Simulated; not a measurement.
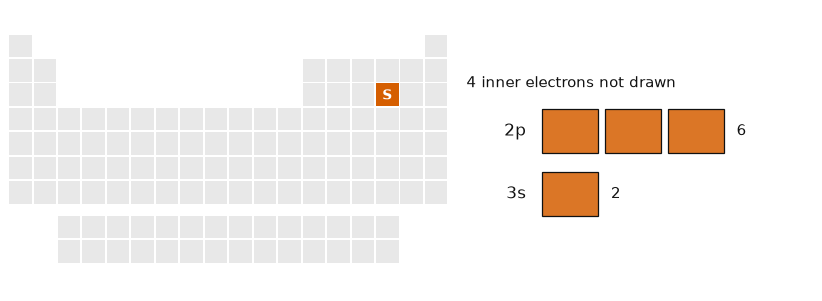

Figure 1. Left, the place of sulfur in the periodic table; right, the outer shells as the input fills them: a box for each of the 2l + 1 orbitals, shaded by the share of the shell that is filled, with the electron count at the right.

Atomic calculation, with input and output: S⁴⁺

System: the S⁴⁺ ion in the configuration [Ne] 3s2.
Method: scalar-relativistic Kohn-Sham, r2SCAN, spin-polarised, spherical densities, finite nucleus (the in-house radial solver).

**Input file**
```
Z 16
configuration [Ne] 3s2
relativity scalar-relativistic
functional r2scan,r2scan
spin polarised
nucleus finite rms 3.2611 fm
c 137.035999084
```

Energies in input and log are in hartree, lengths in bohr (the nuclear radius in fm).

Hardware: 1 thread of Arm Neoverse V2, 23 GiB of memory available, shared host.

The run was one of a batch that the task file lists, launched with:
```bash
python <driver script> task.json out
```

**Output**
```
1s      1   1.0000         -91.18921225
2s      1   1.0000         -10.14320450
2p      1   3.0000          -8.04485215
3s      1   1.0000          -2.43116303
1s      2   1.0000         -91.18921225
2s      2   1.0000         -10.14320450
2p      2   3.0000          -8.04485215
3s      2   1.0000          -2.43116303
Etot -394.95583282391493
Ekin 396.5905515085001
Encl -915.4665858013138
Eh 147.97492327195812
Exc -24.054721803059294
err 2.5924265144117406e-07
it 14
```

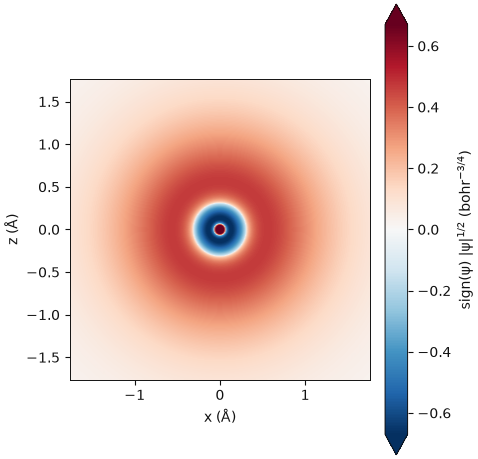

Figure 2. One occupied orbital is shown. In the xz plane through the nucleus, the colour gives the signed square root of ψ. (1 bohr = 0.529 Å.) The radial function comes from the spherical calculation and is multiplied by a real spherical harmonic; the overall sign is chosen so that the largest lobe of P(r) is positive; at the scalar-relativistic level it is the large component. It is 3s. It has no angular node and 2 radial nodes, at r = 0.129 and 0.591 bohr. The outermost maximum of P² lies at 1.31 bohr, ⟨r⟩ = 1.47 bohr, 90 % of the charge lies within 2.17 bohr, and the eigenvalue is −66.2 eV, with 2 electrons in the shell.

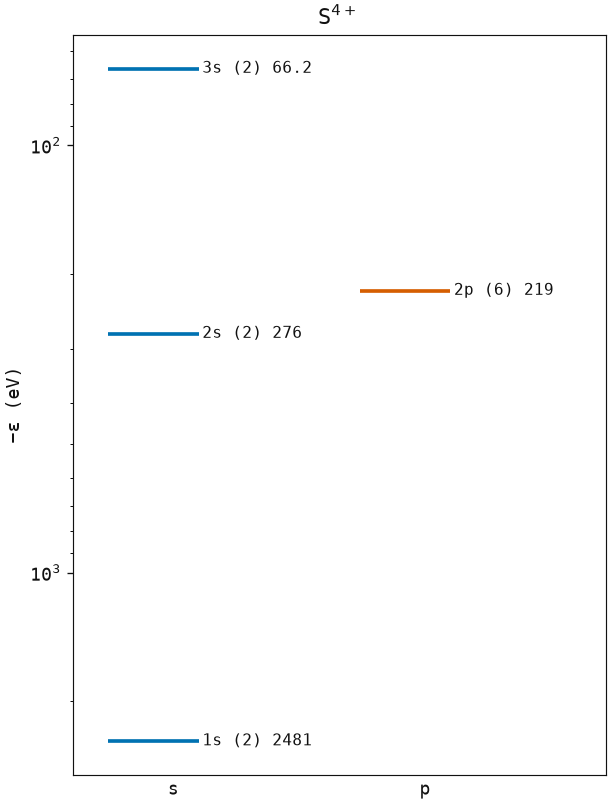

Figure 3. All occupied levels, on a logarithmic scale of binding energy, are drawn (occupations in brackets). The highest occupied level is 3s at −66.2 eV. From the top down the occupied levels run 3s (−66.2 eV), 2p (−218.9 eV), 2s (−276.0 eV), 1s (−2481 eV). The measured ionisation energy (NIST) is 72.6 eV; minus the highest level, 66.2 eV, lies 8.9 % below it.

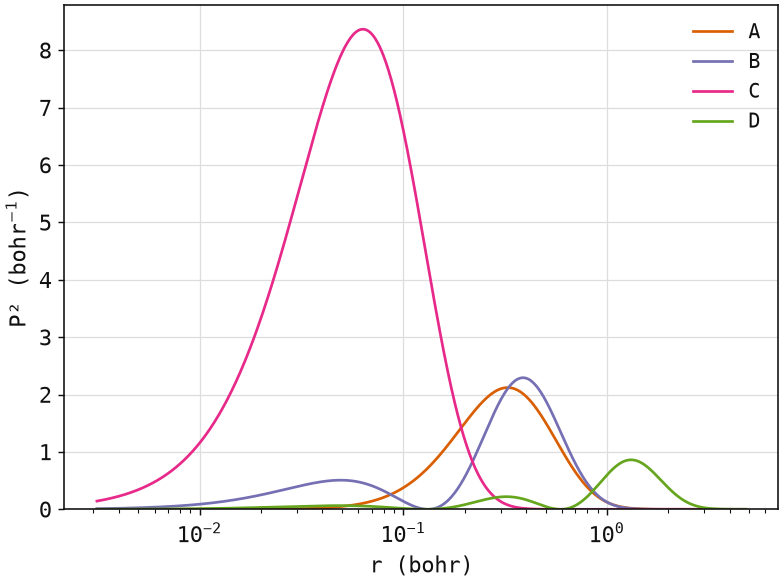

Figure 4. The radial probability densities P² of 1s, 2p, 3s and 2s. A is 2p; B is 2s; C is 1s; D is 3s. 1s: outer maximum at 0.0633 bohr, ⟨r⟩ = 0.0969 bohr, 0 nodes, eigenvalue −2481 eV; 2p: outer maximum at 0.325 bohr, ⟨r⟩ = 0.439 bohr, 0 nodes, eigenvalue −218.9 eV; 2s: outer maximum at 0.387 bohr, ⟨r⟩ = 0.475 bohr, 1 node, eigenvalue −276.0 eV; 3s: outer maximum at 1.31 bohr, ⟨r⟩ = 1.47 bohr, 2 nodes, eigenvalue −66.2 eV.

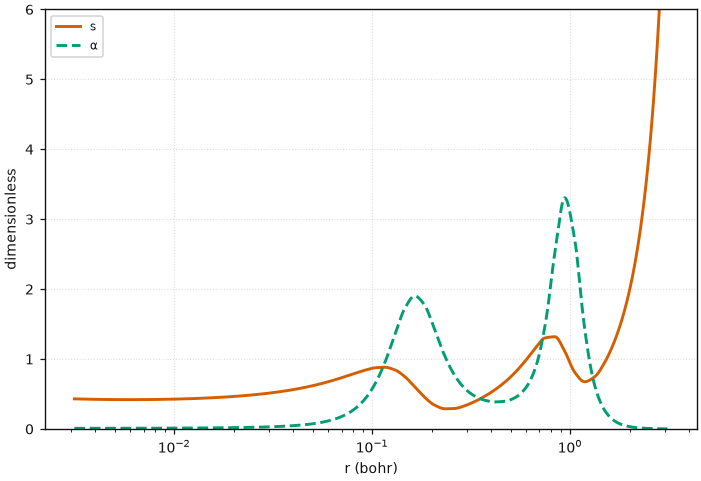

Figure 5. The reduced density gradient s and the kinetic indicator α = (τ − τW)/τunif, the ingredients of GGAs and meta-GGAs. s starts near 0.43 at the inner end, has maxima between the shells at r = 0.12 bohr (0.88) and 0.84 bohr (1.32), and grows in the tail, to 8.8 at 3.1 bohr (off the top of the plot). α peaks at r = 0.16 bohr (1.9) and 0.94 bohr (3.3), where shells overlap, and is small where one s orbital dominates.

**Results in brief**

| quantity | value |
| --- | --- |
| outcome | converged |
| total energy | −394.955833 hartree |
| kinetic energy | 396.590552 hartree |
| electron–nucleus energy | −915.466586 hartree |
| Hartree energy | 147.974923 hartree |
| exchange–correlation energy | −24.054722 hartree |
| radius at density 0.001 e/bohr³ | 2.80 bohr |
| SCF iterations | 14 |

Run time: the run behind this needed 0.09 s of wall time on one thread of Arm Neoverse V2. The machine was shared, so the time is rough.
